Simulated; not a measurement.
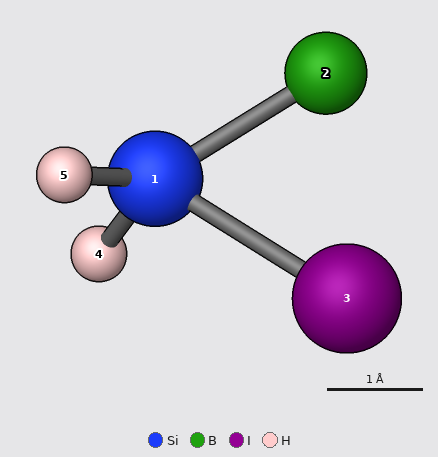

**Figure 1.** The input geometry (ball-and-stick view, seen at a tilt; atoms are numbered from 1 in the order of the input).

## Single-point calculation, with input and output: BSiH2I

The run: single-point calculation of BSiH2I. Method and program: RKS B3LYP-D4/def2-TZVPP.

The geometry comes from this level: PBE0-D4/def2-TZVP.

**The input**
```yaml
crystal:
  periodic: [false, false, false]
  atoms:
    - {symbol: Si, position_ang: [-0.020549, 0.309980, -0.402076]}
    - {symbol: B, position_ang: [1.650244, -0.900625, 0.072154]}
    - {symbol: I, position_ang: [-0.331254, -1.072287, 1.668087]}
    - {symbol: H, position_ang: [-1.111967, -0.070220, -1.340603]}
    - {symbol: H, position_ang: [-0.186484, 1.733152, 0.002430]}
basis:
  gaussian: {orbitals: def2-TZVPP}
hamiltonian: {xc: {name: B3LYP}, dispersion: d4}
```

Launched with:
```bash
dft run in.yaml --threads 2 --pin off --events-out ev --progress --plain --max-ram 4352MiB
```

**Log**
```
Functional definition: B3LYP
  name "B3LYP"
  cite "Stephens, Devlin, Chabalowski & Frisch, J. Phys. Chem. 98, 11623 (1994) doi:10.1021/j100096a001"
  cite "Becke, Phys. Rev. A 38, 3098 (1988) doi:10.1103/PhysRevA.38.3098"
  cite "Lee, Yang & Parr, Phys. Rev. B 37, 785 (1988) doi:10.1103/PhysRevB.37.785"
  cite "Vosko, Wilk & Nusair, Can. J. Phys. 58, 1200 (1980) doi:10.1139/p80-159"
  parameter a0 = 0.2
  parameter ax = 0.72
  parameter ac = 0.81
  exchange = (1 - a0 - ax)*slater_x + ax*b88_x + a0*exact_x
  correlation = (1 - ac)*vwn_rpa_c + ac*lyp_c
989 factors; their error is unknown
mean field evaluation 1: about -16686.4337 eV, gradient 1.8e1 eV
mean field evaluation 2: about -16685.2179 eV, gradient 2.8e1 eV
mean field evaluation 4: about -16687.6749 eV, gradient 7.6e-1 eV
mean field evaluation 8: about -16687.9000 eV, gradient 1.3e-1 eV
mean field evaluation 16: about -16687.9000 eV, gradient 5.4e-5 eV
mean field -16687.90001072 eV, -613.2690139289 hartree, gradient 5.4e-5 eV, S^2 0.000000; 0 other end points of the search recorded, 0 dependent functions left out
reference -16687.90023899 eV, -613.2690223177 hartree; 23, 23 occupied and 128, 128 virtual orbitals, 989 factors
Total energy: -16688.13294245 eV, -613.2775740124 hartree
```

**Results in brief**

```tsv
quantity	value
outcome	converged
total energy	−16688.1329 eV
mean-field energy	−16687.9002 eV
dispersion energy	−0.2327 eV
SCF solution under orbital rotations	stable
hardware	2 threads of Intel Xeon, 15 GiB of memory available, shared host
wall time	1.4 s (CPU time 2.7 s)
peak memory	0.31 GiB
```
